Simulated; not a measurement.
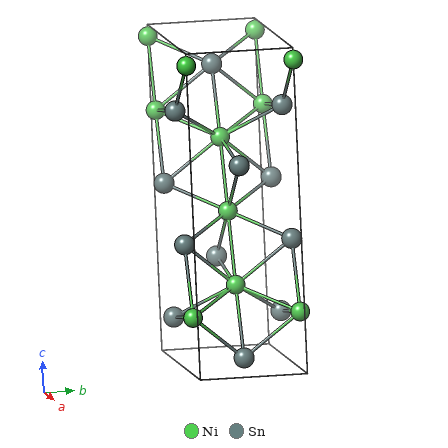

System: Ni₃Sn₄, space group C2/m (No. 12). The picture shows the cell.

Starting cell:
```
CELL_PARAMETERS angstrom
1.35569 0.00000 -5.00662
0.00000 4.03425 0.00000
10.75982 0.00000 4.96833
ATOMIC_POSITIONS crystal
Ni 0.00000 0.00000 0.96375
Ni 0.50000 0.50000 0.46375
Ni 0.87998 0.00000 0.17960
Ni 0.37998 0.50000 0.67960
Ni 0.12002 0.00000 0.74790
Ni 0.62002 0.50000 0.24790
Sn 0.36015 0.00000 0.13498
Sn 0.86015 0.50000 0.63498
Sn 0.63985 0.00000 0.79252
Sn 0.13985 0.50000 0.29252
Sn 0.74049 0.00000 0.39127
Sn 0.24049 0.50000 0.89127
Sn 0.25951 0.00000 0.53623
Sn 0.75951 0.50000 0.03623
```

Method: rigid opening of a crystal across a plane by lengthening cell vector c along the normal, one cut a cell, unrelaxed, by plane-wave density functional theory with PAW datasets, free energies less that of the undisturbed cell; scalar-relativistic. Level: PBEsol, no spin polarisation.

```json
{"setting": "wave cutoff", "value": "420 eV"}
{"setting": "k mesh", "value": "8×10×4"}
{"setting": "occupations", "value": "Gaussian"}
{"setting": "smearing width", "value": "0.15 eV"}
{"setting": "k shift", "value": "(0, 0, 0) (mesh steps)"}
{"setting": "start", "value": "relaxed"}
{"setting": "height of the cut", "value": "0 (fraction of cell vector c)"}
```

Predict the separation energy and traction against opening. The opening takes the values 0.0, 0.5, 1.0, 3.0 Å.

The separation energy rises from 0.0 mJ/m² at opening 0.0 Å to 2696.2 mJ/m² at 3.0 Å. The traction goes from 0.00 GPa at opening 0.0 Å to 1.77 GPa at 3.0 Å, not monotonically, with a high of 16.39 GPa at 0.5 Å.

| opening (Å) | separation energy (mJ/m²) | traction (GPa) |
| --- | --- | --- |
| 0.0 | 0.0 | 0.00 |
| 0.5 | 522.7 | 16.39 |
| 1.0 | 1353.0 | 15.18 |
| 3.0 | 2696.2 | 1.77 |

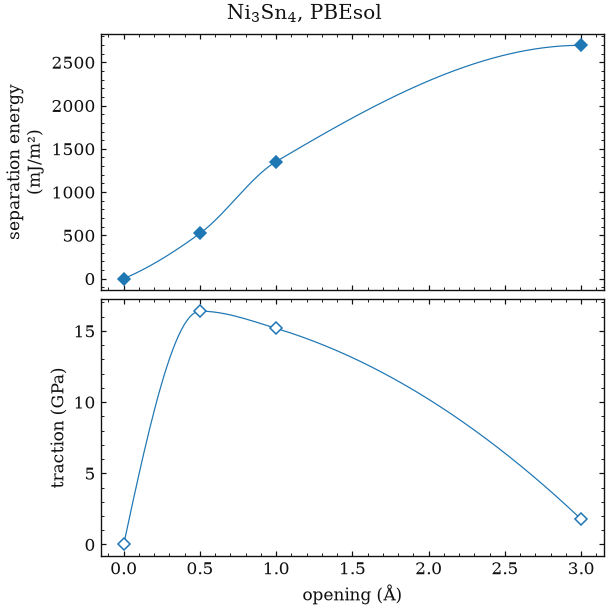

Limits of the calculation: no spin polarisation, a magnetic state may lie lower.

Timing: 4 of the runs behind this (PBEsol single point; inputs of 14 atoms) took 2.1 to 3.9 min of wall time each, on 2 threads of Intel Xeon Platinum 8259CL (Skylake/Cascade Lake). Launch command: `dft run input.yaml --threads 2 --pin off --max-ram 5120MiB --backend cpu --events-out ev --progress --plain --runs-dir out`. The hosts were shared, and the program was a development build.
